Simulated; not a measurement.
**SnPH$_{5}$S (charge −3): single-point calculation**

System: SnPH$_{5}$S, charge −3, multiplicity 2.
Method: UKS revPBE-d4/def2-TZVPP.

Some settings of this run were made unusual or wrong on purpose. The geometry was changed on purpose from one at this level: PBE0-D4/def2-TZVP.

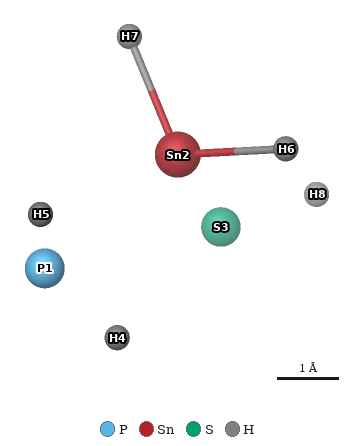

**Figure 1.** The structure (ball-and-stick view, seen at a tilt; atoms are numbered from 1 in the order of the input). Sticks mark near contacts. Bond lengths as drawn: H–Sn 2.14 Å.

**What the run reported**

| quantity | value |
| --- | --- |
| outcome | converged |
| total energy | −26023.9866 eV |
| mean-field energy | −26023.0776 eV |
| dispersion energy | −0.9090 eV |
| ⟨S²⟩ | 0.753 |
| SCF solution under orbital rotations | stable |
| hardware | 2 threads of AMD EPYC, 23 GiB of memory available, shared host |
| wall time | 63 s (CPU time 2 min) |
| peak memory | 1.1 GiB |

A setting was made wrong on purpose: charge. The program still converged; that alone doesn't make its numbers results for the intended system.

**Input file**
```yaml
crystal:
  periodic: [false, false, false]
  atoms:
    - {symbol: P, position_ang: [-1.428357, 0.754111, -1.956855]}
    - {symbol: Sn, position_ang: [0.736403, 0.080484, 0.192103]}
    - {symbol: S, position_ang: [0.553990, -2.906913, 0.540226]}
    - {symbol: H, position_ang: [-2.727727, 0.778168, -0.746427]}
    - {symbol: H, position_ang: [-1.133102, 2.501497, -1.808954]}
    - {symbol: H, position_ang: [0.410399, 0.967350, 2.108183]}
    - {symbol: H, position_ang: [2.671171, 0.608360, -0.546642]}
    - {symbol: H, position_ang: [1.032473, -2.854432, 2.148489]}
basis:
  gaussian: {orbitals: def2-TZVPP}
total_charge: -3
magnetization: {spin_polarized: true, initial_magnetization: 1}
hamiltonian: {xc: {name: revPBE}, dispersion: d4}
accuracy: high
```

Run as:
```bash
dft run in.yaml --threads 2 --pin off --events-out ev --progress --plain --max-ram 4352MiB
```

**The program's output**
```
Functional definition: revPBE
  name "revPBE"
  cite "Zhang & Yang, Phys. Rev. Lett. 80, 890 (1998) doi:10.1103/PhysRevLett.80.890"
  cite "Perdew, Burke & Ernzerhof, Phys. Rev. Lett. 77, 3865 (1996) doi:10.1103/PhysRevLett.77.3865"
  parameter kappa = 1.245
  parameter beta = 0.06672455060314922
  exchange = pbe_x(kappa = kappa, mu = beta*pi^2/3)
  correlation = pbe_c(beta = beta)
3532 factors; integrals over basis functions are off by at most 7.3e-8 eV
mean field evaluation 1: about -26007.9136 eV, gradient 4.5e1 eV
mean field evaluation 2: about -25933.9448 eV, gradient 1.1e2 eV
mean field evaluation 4: about -26007.3709 eV, gradient 3.4e1 eV
mean field evaluation 8: about -26022.5377 eV, gradient 5.5e0 eV
mean field evaluation 16: about -26023.0289 eV, gradient 1.5e0 eV
mean field evaluation 32: about -26023.0619 eV, gradient 1.3e-6 eV
mean field evaluation 64: about -26023.0579 eV, gradient 5.9e-1 eV
mean field evaluation 96: about -26021.3669 eV, gradient 2.8e0 eV
mean field evaluation 128: about -26023.0516 eV, gradient 2.6e-1 eV
mean field evaluation 160: about -26023.0560 eV, gradient 5.2e-1 eV
mean field evaluation 192: about -26023.0533 eV, gradient 5.4e-1 eV
mean field -26023.07756552 eV, -956.3304614575 hartree, gradient 9.1e-8 eV, S^2 0.752727; 16 other end points of the search recorded, 0 dependent functions left out
reference -26023.07757086 eV, -956.3304616536 hartree; 31, 30 occupied and 173, 174 virtual orbitals, 3532 factors
Total energy: -26023.98657089 eV, -956.3638667886 hartree
```
